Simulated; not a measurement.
## Geometry relaxation, with input and output: Sn$_{2}$HO$_{2}$ (part 1 of 2)

Sn$_{2}$HO$_{2}$ (slab, 5 atoms in the cell), computed with DFT PBE+D3(BJ), scalar-relativistic, plane waves, PAW, PAW set soft_1, spin-polarised.

The structure derives from an entry of the Crystallography Open Database. The input holds or restrains some coordinates. Forces given for the steps count only the free coordinates. Figures and captions count atoms from 1; the log counts them from 0 in places.

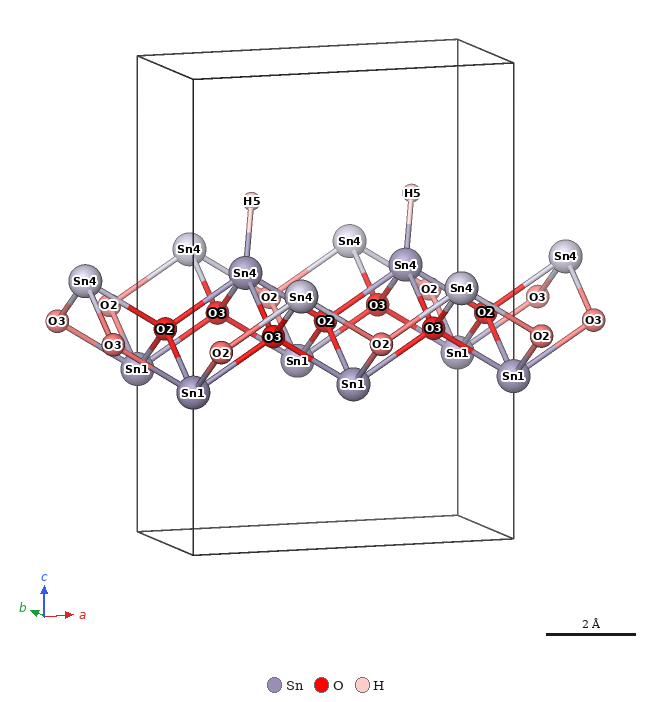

*The input geometry (ball-and-stick view of the 2 × 1 repeat of the cell, with the vacuum cut short, seen slightly off an axis; neighbours outside the cell are drawn fainter; atoms are numbered from 1 in the order of the input). An atom can appear more than once, as a periodic image.*

Near neighbours in the periodic cell (some may lie outside the picture): Sn has 4 O at 2.25 Å; O has 4 Sn at 2.25 Å; Sn has 1 H at 1.82 Å and 4 O at 2.25 Å; H has 1 Sn at 1.82 Å.

The input
```yaml
crystal:
  lattice:
    - [3.8201526697, 0.0002954396, 0.0]
    - [-0.0003145245, 3.8201526682, 0.0]
    - [0.0, 0.0, 17.8630377761]
  atoms:
    - { symbol: Sn, position: [0.9999453086, 0.9999453086, 0.2239260785] }
    - { symbol: O, position: [0.9999461247, 0.4999461247, 0.2900693014] }
    - { symbol: O, position: [0.4999461247, 0.9999461247, 0.2900693014] }
    - { symbol: Sn, position: [0.4999453086, 0.4999453086, 0.3562125242] }
    - { symbol: H, position: [0.6249453086, 0.7499453086, 0.438774285], spin: 1.0 }
basis:
  ecutwfc: 420
kpoints:
  mp_grid: { grid: [7, 7, 1] }
hamiltonian:
  xc: pbe
  pseudopotentials: { kind: paw, paw: { folder: soft_1 } }
  dispersion: d3bj
scf:
  occupations: { method: gaussian, width: 0.05 }
output:
  forces: true
  eigenvalues: true
  populations: true
magnetization:
  spin_polarized: true
relax:
  adjacent_minimum: "off"
  f_tol: 0.025
  max_steps: 16
  constraints: [{ sites: [0, 1, 2, 3] }, { sites: [4], fix: xy }]
efield:
  axis: 3
  dipole_correction: true
  ramp_width: 0.04
```

Run on 1 thread of Arm Neoverse N1, 98 GiB of memory available, shared host.

Launched with:
```bash
dft run input.yaml --threads 1 --pin off --max-ram 3072MiB --backend cpu --events-out ev --progress --plain --runs-dir out
```

Output
```
Engine: dft, aarch64-unknown-linux-gnu
Pseudopotentials: kind: paw
Pseudopotential: Sn, paw, valence charge 14, recommended cutoff 420 eV (normal), [file]
Pseudopotential: O, paw, valence charge 6, recommended cutoff 420 eV (normal), [file]
Pseudopotential: H, paw, valence charge 1, recommended cutoff 420 eV (normal), [file]
Functional definition: PBE
  parameter kappa = 0.804
  parameter beta = 0.06672455060314922
  exchange = pbe_x(kappa = kappa, mu = beta*pi^2/3)
  correlation = pbe_c(beta = beta)
Crystal: 5 atoms, lattice volume = 260.685 Å³
Basis set: ecut = 420 eV, 5099 PW (Γ), exchange–correlation on 54×54×240 points (8 copies of the dense FFT grid, shifted against one another)
Bands: 26, of which v1, the nominal top of the filled ones, is band 21 counted from 1 (20 counted from 0)
Symmetry: 1 space group operations
k-points: 25 of 49 (time reversal used)
Non-local potential: Sn, projectors of the file, l = 0: 2, l = 1: 2, l = 2: 2, l = 3: 1
Non-local potential: O, projectors of the file, l = 0: 2, l = 1: 2, l = 2: 1
Non-local potential: H, projectors of the file, l = 0: 2, l = 1: 1
PAW form: soft (Blöchl's): semilocal exchange-correlation on the pseudo side does not see the compensation charge
PAW one-centre angular grid: Sn, 590 points (default); XC on 64 Gauss nodes
PAW one-centre angular grid: O, 110 points (default); XC on 64 Gauss nodes
PAW one-centre angular grid: H, 110 points (default); XC on 64 Gauss nodes
Initial density: superposition of atomic densities (neutral atoms: chi_scale 0, normalization atom)
Starting moments: Σ|m| = 1 μB on 1 of 5 sites
Initial wavefunctions: pseudopotential atomic-orbital guess
Functional: x = pbe(κ = 0.804, μ = 0.2195149727645171), c = pbe(β = 0.06672455060314922)
SCF iter   1: F=—  HF=-13201.666123 eV  |F-HF|=—  |Δ(HF+E_count)|=         —  Δρ=3.82e-2 (↑3.82e-2 ↓3.54e-2)  dr2=1.63e1  dr2_m=8.55e-2  M=1.000 μB ∫|m|=1.037 μB  β_m=0.30  ethr=3.10e-3  p=-0.000 e·Å  D=-1.90e-6 V/Å  ΔV_dip=0.00 eV  dr2_dipole=4.48e-4  V_vac-E_F(+/−)=5.38/5.38 eV  ⟨swp⟩=7.8  Hψ=6621  notcnv=0
efield: sawtooth ramp at fractional position 0.8114 (placed from the atoms, in the widest stretch of the axis that holds none; the zero of the levels goes with the place), width 0.0400; the density the first Hamiltonian is built on has a dipole p = -0.000 e·Å; the dipole correction subtracts the counter field D = -1.90e-6 V/Å, which shifts the + side's vacuum level by +0.00 eV against the − side's; the planar-averaged density in the ramp window peaks in size at 1.5e-6 e/Å³
preconditioner: auto → Resta (q_TF=auto, 2.004 Å⁻¹)  ε∞=1.6  [insulator: Δε(μ)=0.411 eV  Ē_g=18.294 eV  σ=0.050 eV  W_gap=1.00  n_scr=38 (ndim 8)  ℏωp=14.7 eV  f_vac=0.619  D(μ)=0.00/eV (n_scr^D=0)  ε∞_Penn≈1.6  vacuum switching on, ρ_ref=2.4e-2 e/Å³]
spin=Collinear: Resta preconditioning applied to the charge; magnetization (m = ρ↑ − ρ↓) channel mixes plain (no charge-response kernel on spin).
SCF iter   2: F=—  HF=-13198.081517 eV  |F-HF|=—  |Δ(HF+E_count)|=    3.58e0  Δρ=1.44e-2 (↑9.38e-3 ↓1.44e-2)  dr2=1.01e0  dr2_m=8.55e-2  M=0.952 μB ∫|m|=0.985 μB  β_m=0.30  ethr=3.10e-3  p=-0.009 e·Å  D=-6.59e-3 V/Å  ΔV_dip=0.12 eV  dr2_dipole=1.35e-2  V_vac-E_F(+/−)=4.01/3.89 eV  ⟨swp⟩=4.4  Hψ=3445  notcnv=0  defer=58  κ⁻¹=1.0e0(r=1)
preconditioner: auto → LDOS  [metal: Δε(μ)=0.036 eV  Ē_g=17.665 eV  σ=0.050 eV  W_gap=0.39  n_scr=38 (ndim 8)  ℏωp=14.7 eV  f_vac=0.627  D(μ)=1.70/eV (n_scr^D=6)]
spin=Collinear: LDOS preconditioning applied to the charge; magnetization (m = ρ↑ − ρ↓) channel mixes plain (no charge-response kernel on spin).
SCF iter   3: F=—  HF=-13198.122018 eV  |F-HF|=—  |Δ(HF+E_count)|=   4.05e-2  Δρ=1.16e-2 (↑6.37e-3 ↓1.16e-2)  dr2=6.24e-1  dr2_m=5.29e-2  M=0.859 μB ∫|m|=0.893 μB  β_m=0.30  ethr=2.46e-3  p=-0.010 e·Å  D=-7.20e-3 V/Å  ΔV_dip=0.13 eV  dr2_dipole=2.01e-2  V_vac-E_F(+/−)=3.98/3.85 eV  ⟨swp⟩=2.1  Hψ=1877  notcnv=0  defer=56  κ⁻¹=6.6e-3(r=2)
SCF iter   4: F=—  HF=-13198.108952 eV  |F-HF|=—  |Δ(HF+E_count)|=   1.31e-2  Δρ=7.04e-3 (↑2.72e-3 ↓7.04e-3)  dr2=2.19e-1  dr2_m=3.26e-2  M=0.817 μB ∫|m|=0.850 μB  β_m=0.30  ethr=1.52e-3  p=-0.022 e·Å  D=-1.50e-2 V/Å  ΔV_dip=0.27 eV  dr2_dipole=1.01e-2  V_vac-E_F(+/−)=3.98/3.71 eV  ⟨swp⟩=2.7  Hψ=1880  notcnv=0  defer=56  κ⁻¹=8.4e-4(r=3)
SCF iter   5: F=—  HF=-13198.115126 eV  |F-HF|=—  |Δ(HF+E_count)|=   6.17e-3  Δρ=5.06e-3 (↑1.99e-3 ↓5.06e-3)  dr2=1.19e-1  dr2_m=2.18e-2  M=0.756 μB ∫|m|=0.788 μB  β_m=0.30  ethr=5.35e-4  p=-0.035 e·Å  D=-2.46e-2 V/Å  ΔV_dip=0.44 eV  dr2_dipole=3.59e-3  V_vac-E_F(+/−)=3.90/3.47 eV  ⟨swp⟩=3.0  Hψ=1728  notcnv=0  defer=56  κ⁻¹=2.1e-4(r=4)
SCF iter   6: F=—  HF=-13198.136561 eV  |F-HF|=—  |Δ(HF+E_count)|=   2.14e-2  Δρ=4.41e-3 (↑1.77e-3 ↓4.41e-3)  dr2=1.18e-1  dr2_m=1.41e-2  M=0.695 μB ∫|m|=0.728 μB  β_m=0.30  ethr=2.91e-4  p=-0.038 e·Å  D=-2.64e-2 V/Å  ΔV_dip=0.47 eV  dr2_dipole=3.66e-3  V_vac-E_F(+/−)=3.92/3.45 eV  ⟨swp⟩=1.5  Hψ=1569  notcnv=0  defer=56  κ⁻¹=7.1e-6(r=5)
SCF iter   7: F=—  HF=-13198.144804 eV  |F-HF|=—  |Δ(HF+E_count)|=   8.24e-3  Δρ=3.65e-3 (↑1.61e-3 ↓3.65e-3)  dr2=9.24e-2  dr2_m=9.13e-3  M=0.652 μB ∫|m|=0.684 μB  β_m=1.20  ethr=2.87e-4  p=-0.050 e·Å  D=-3.44e-2 V/Å  ΔV_dip=0.61 eV  dr2_dipole=1.08e-3  V_vac-E_F(+/−)=3.97/3.35 eV  ⟨swp⟩=2.2  Hψ=1414  notcnv=0  defer=56
Mixer restart at iter 7: flushing history
spin-set hold released at iteration 7 (site moments contracting): the magnetisation degrees of freedom join the quasi-Newton model from the next iteration; the mixer history was flushed
SCF iter   8: F=—  HF=-13198.165668 eV  |F-HF|=—  |Δ(HF+E_count)|=   2.09e-2  Δρ=2.59e-3 (↑1.78e-3 ↓2.59e-3)  dr2=9.37e-2  dr2_m=2.37e-3  M=0.521 μB ∫|m|=0.553 μB  β_m=0.46  ethr=2.25e-4  p=-0.045 e·Å  D=-3.12e-2 V/Å  ΔV_dip=0.56 eV  dr2_dipole=4.22e-3  V_vac-E_F(+/−)=3.98/3.42 eV  ⟨swp⟩=2.1  Hψ=1644  notcnv=0  defer=56
density mixer auto → msr1: a metal under ldos (density of states about μ 0.44 of a free-electron gas's, 38 screened modes)
SCF iter   9: F=—  HF=-13198.166709 eV  |F-HF|=—  |Δ(HF+E_count)|=   1.04e-3  Δρ=2.40e-3 (↑1.56e-3 ↓2.40e-3)  dr2=7.41e-2  dr2_m=2.45e-3  M=0.482 μB ∫|m|=0.512 μB  β_m=0.73  ethr=2.25e-4  p=-0.043 e·Å  D=-2.97e-2 V/Å  ΔV_dip=0.53 eV  dr2_dipole=5.41e-3  V_vac-E_F(+/−)=4.00/3.47 eV  ⟨swp⟩=1.8  Hψ=1412  notcnv=0  defer=56
SCF iter  10: F=—  HF=-13198.164248 eV  |F-HF|=—  |Δ(HF+E_count)|=   2.46e-3  Δρ=1.15e-3 (↑6.09e-4 ↓1.15e-3)  dr2=1.35e-2  dr2_m=3.82e-4  M=0.349 μB ∫|m|=0.366 μB  β_m=0.75  ethr=1.81e-4  p=-0.051 e·Å  D=-3.53e-2 V/Å  ΔV_dip=0.63 eV  dr2_dipole=1.22e-3  V_vac-E_F(+/−)=4.05/3.42 eV  ⟨swp⟩=2.7  Hψ=1904  notcnv=0  defer=56
SCF iter  11: F=—  HF=-13198.163544 eV  |F-HF|=—  |Δ(HF+E_count)|=   7.03e-4  Δρ=5.05e-4 (↑4.10e-4 ↓5.05e-4)  dr2=2.20e-3  dr2_m=2.79e-4  M=0.220 μB ∫|m|=0.234 μB  β_m=0.73  ethr=3.30e-5  p=-0.056 e·Å  D=-3.90e-2 V/Å  ΔV_dip=0.70 eV  dr2_dipole=6.39e-4  V_vac-E_F(+/−)=4.12/3.42 eV  ⟨swp⟩=2.6  Hψ=2302  notcnv=0  defer=59
SCF iter  12: F=—  HF=-13198.164360 eV  |F-HF|=—  |Δ(HF+E_count)|=   8.16e-4  Δρ=3.79e-4 (↑3.79e-4 ↓3.11e-4)  dr2=5.59e-4  dr2_m=2.34e-4  M=0.178 μB ∫|m|=0.190 μB  β_m=0.86  ethr=5.37e-6  p=-0.062 e·Å  D=-4.29e-2 V/Å  ΔV_dip=0.77 eV  dr2_dipole=1.39e-4  V_vac-E_F(+/−)=4.15/3.38 eV  ⟨swp⟩=2.6  Hψ=2339  notcnv=0  defer=57
SCF iter  13: F=—  HF=-13198.165617 eV  |F-HF|=—  |Δ(HF+E_count)|=   1.26e-3  Δρ=3.19e-4 (↑3.19e-4 ↓2.81e-4)  dr2=2.32e-4  dr2_m=1.83e-4  M=0.116 μB ∫|m|=0.126 μB  β_m=0.93  ethr=1.36e-6  p=-0.066 e·Å  D=-4.59e-2 V/Å  ΔV_dip=0.82 eV  dr2_dipole=1.30e-5  V_vac-E_F(+/−)=4.17/3.35 eV  ⟨swp⟩=2.9  Hψ=2428  notcnv=0  defer=57
SCF iter  14: F=—  HF=-13198.166454 eV  |F-HF|=—  |Δ(HF+E_count)|=   8.37e-4  Δρ=2.25e-4 (↑2.25e-4 ↓1.59e-4)  dr2=1.55e-4  dr2_m=6.60e-5  M=0.068 μB ∫|m|=0.075 μB  β_m=0.92  ethr=5.66e-7  p=-0.068 e·Å  D=-4.72e-2 V/Å  ΔV_dip=0.84 eV  dr2_dipole=5.14e-7  V_vac-E_F(+/−)=4.18/3.33 eV  ⟨swp⟩=2.9  Hψ=2570  notcnv=0  defer=57
SCF iter  15: F=—  HF=-13198.166643 eV  |F-HF|=—  |Δ(HF+E_count)|=   1.89e-4  Δρ=1.12e-4 (↑9.59e-5 ↓1.12e-4)  dr2=2.54e-5  dr2_m=2.13e-5  M=0.044 μB ∫|m|=0.048 μB  β_m=0.96  ethr=3.78e-7  p=-0.068 e·Å  D=-4.75e-2 V/Å  ΔV_dip=0.85 eV  dr2_dipole=1.66e-6  V_vac-E_F(+/−)=4.17/3.33 eV  ⟨swp⟩=2.4  Hψ=2381  notcnv=0  defer=57
SCF iter  16: F=—  HF=-13198.166731 eV  |F-HF|=—  |Δ(HF+E_count)|=   8.77e-5  Δρ=5.26e-5 (↑4.90e-5 ↓5.26e-5)  dr2=1.01e-5  dr2_m=4.35e-6  M=0.019 μB ∫|m|=0.021 μB  β_m=0.98  ethr=3.81e-8  p=-0.069 e·Å  D=-4.76e-2 V/Å  ΔV_dip=0.85 eV  dr2_dipole=1.36e-6  V_vac-E_F(+/−)=4.17/3.32 eV  ⟨swp⟩=15.1  Hψ=7869  notcnv=0
SCF iter  17: F=—  HF=-13198.166752 eV  |F-HF|=—  |Δ(HF+E_count)|=   2.11e-5  Δρ=3.81e-5 (↑2.55e-5 ↓3.81e-5)  dr2=8.46e-6  dr2_m=9.04e-7  M=0.009 μB ∫|m|=0.010 μB  β_m=0.92  ethr=2.46e-8  p=-0.068 e·Å  D=-4.74e-2 V/Å  ΔV_dip=0.85 eV  dr2_dipole=4.18e-7  V_vac-E_F(+/−)=4.17/3.32 eV  ⟨swp⟩=8.9  Hψ=6118  notcnv=0
SCF iter  18: F=—  HF=-13198.166754 eV  |F-HF|=—  |Δ(HF+E_count)|=   2.35e-6  Δρ=7.83e-6 (↑7.30e-6 ↓7.83e-6)  dr2=4.13e-7  dr2_m=1.77e-8  M=0.001 μB ∫|m|=0.001 μB  β_m=0.92  ethr=2.06e-8  p=-0.068 e·Å  D=-4.73e-2 V/Å  ΔV_dip=0.85 eV  dr2_dipole=1.75e-8  V_vac-E_F(+/−)=4.17/3.32 eV  ⟨swp⟩=8.1  Hψ=5807  notcnv=0
SCF iter  19: F=-13198.166755 eV  HF=-13198.166755 eV  |F-HF|=5.51e-8  |Δ(HF+E_count)|=   9.55e-7  Δρ=4.17e-6 (↑4.17e-6 ↓3.74e-6)  dr2=1.40e-7  dr2_m=3.12e-9  M=0.000 μB ∫|m|=0.000 μB  ethr=1.01e-9  p=-0.068 e·Å  D=-4.73e-2 V/Å  ΔV_dip=0.84 eV  dr2_dipole=4.52e-9  V_vac-E_F(+/−)=4.17/3.32 eV  ⟨swp⟩=6.2  Hψ=4725  notcnv=0
WARN: the starting moments were not kept: the SCF closed with an absolute magnetisation of 3.3e-4 μB, where they sum to 1 μB in size (1 site). That is at most 0.1 of that sum. Measured as dr2_m measures the in/out step, that magnetisation stands 2.1e-8 eV from none, at or under the dr2_threshold of 1.6e-5 eV: it is no larger than a step whose dr2_m would equal this threshold. The system may hold no moment; this SCF shows only that its start led to no more than that. To try another start: raise the starting moments (crystal.atoms[].spin, magnetization.per_species, magnetization.initial_magnetization, or on a non-collinear deck that types none of these the spinor_matrix: blocks that start its atoms; where the total moment is fixed, keep their sum and leave initial_magnetization as it is; typed ones take the place of any that the run laid by itself, positive ones on a crystal's lanthanoids without a Hubbard term where scf.initial_density.shell_occupations: [] is typed) or, if the notice of its spin-set hold's release reads "site moments contracting" or "site moments show no strong build", lengthen the hold (scf.mixing.spin_hold: { on: { confirm: 4 } }). Each may lead to a state that holds a moment. A second SCF, from the converged charge density, with the starting moments and any scf.initial_density.shell_occupations laid on it anew, would have followed, and was not run: the deck does not ask for one (magnetization.retry_lost_moments is false, the default). To let it run, set magnetization.retry_lost_moments: true and run the deck again, where that key's refused combinations let it; where memory then withholds it, that run's warning says so.
SCF 1 converged in 19 iterations: F = -13198.166755 eV  dr2 = 1.40e-7
  greatest PAW one-centre occupation: 0.993 electrons in one spin orbital (limit 2), on the Sn atom at site 0 (counted from 0), in its partial waves of l = 2
```
